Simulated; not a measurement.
Single-point calculation of C4H6As2O4W

- system: C4H6As2O4W (trans-W(AsH3)2(CO)4)
- method: RKS PBE-D4/def2-TZVP

The geometry comes from this level: r2SCAN-D4/def2-SVP.

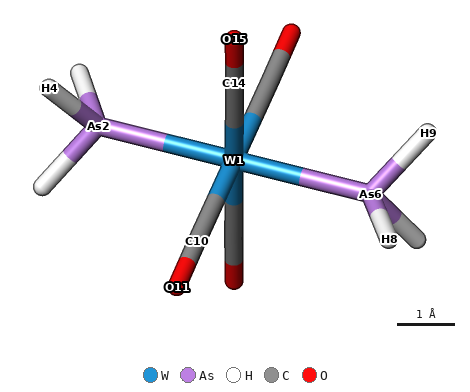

The structure as given in the input (stick view, seen at a tilt; atoms are numbered from 1 in the order of the input). Sticks mark near contacts.

**Input file**
```yaml
crystal:
  periodic: [false, false, false]
  atoms:
    - {symbol: W, position_ang: [-0.002337, -0.002420, -0.000001]}
    - {symbol: As, position_ang: [-0.006901, -0.001710, 2.557705]}
    - {symbol: H, position_ang: [-1.292971, -0.215821, 3.331041]}
    - {symbol: H, position_ang: [0.457182, 1.218982, 3.327202]}
    - {symbol: H, position_ang: [0.824461, -1.012713, 3.321412]}
    - {symbol: As, position_ang: [0.008628, 0.002964, -2.557700]}
    - {symbol: H, position_ang: [-0.300796, -1.260655, -3.335635]}
    - {symbol: H, position_ang: [1.263525, 0.374816, -3.322433]}
    - {symbol: H, position_ang: [-0.933849, 0.911115, -3.321568]}
    - {symbol: C, position_ang: [2.050099, -0.009794, 0.013884]}
    - {symbol: O, position_ang: [3.206942, -0.013014, 0.009946]}
    - {symbol: C, position_ang: [-2.054820, 0.006158, -0.013001]}
    - {symbol: O, position_ang: [-3.211549, 0.011706, -0.008259]}
    - {symbol: C, position_ang: [0.005474, 2.050131, -0.004459]}
    - {symbol: O, position_ang: [0.010439, 3.206963, 0.002463]}
    - {symbol: C, position_ang: [-0.009852, -2.054994, 0.003592]}
    - {symbol: O, position_ang: [-0.013665, -3.211706, -0.004190]}
basis:
  gaussian: {orbitals: def2-TZVP, initial_orbitals: start.molden}
hamiltonian: {xc: pbe, dispersion: d4}
scf: {omitted_lower_state_checks: [starts]}
output: {orbitals: {seedname: orbitals}}
```

Command:
```bash
dft run in.yaml --threads 4 --pin off --events-out ev --progress --plain --max-ram 6963MiB
```

**Output**
```
Functional definition: PBE
  name "PBE"
  cite "Perdew, Burke & Ernzerhof, Phys. Rev. Lett. 77, 3865 (1996) doi:10.1103/PhysRevLett.77.3865"
  parent pbe
  parameter kappa = 0.804
  parameter beta = 0.06672455060314922
  exchange = pbe_x(kappa = kappa, mu = beta*pi^2/3)
  correlation = pbe_c(beta = beta)
these checks for a lower state are left out or cut short: starts
2658 factors; their error is unknown
mean field evaluation 1: about -135919.7159 eV, gradient 1.8e1 eV
mean field evaluation 2: about -135920.0623 eV, gradient 3.9e-1 eV
mean field evaluation 4: about -135920.0581 eV, gradient 1.2e-3 eV
mean field -135920.05809985 eV, -4994.9700052452 hartree, gradient 2.4e-5 eV, S^2 0.000000; 0 other end points of the search recorded, 0 dependent functions left out
reference -135920.05815828 eV, -4994.9700073922 hartree; 71, 71 occupied and 349, 349 virtual orbitals, 2658 factors
Total energy: -135920.79359956 eV, -4994.9970343611 hartree
Checks for a lower state left out: starts
```

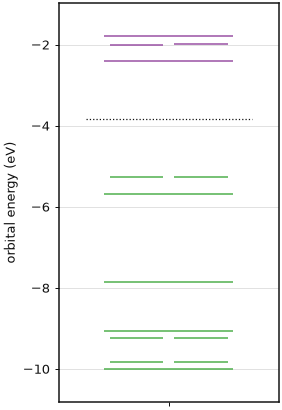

Orbital energies near the frontier; the dotted line parts filled from empty levels, and levels within 0.02 eV of each other stand side by side. Highest filled −5.26 eV, lowest empty −2.40 eV, 2.86 eV apart.

**Summary**

```tsv
quantity	value
outcome	converged
total energy	−135920.7936 eV
mean-field energy	−135920.0582 eV
dispersion energy	−0.7354 eV
SCF solution under orbital rotations	stable
HOMO	−5.26 eV
LUMO	−2.40 eV
hardware	4 threads of Intel Xeon, 15 GiB of memory available, shared host
wall time	6.5 s (CPU time 24 s)
peak memory	1.1 GiB
```
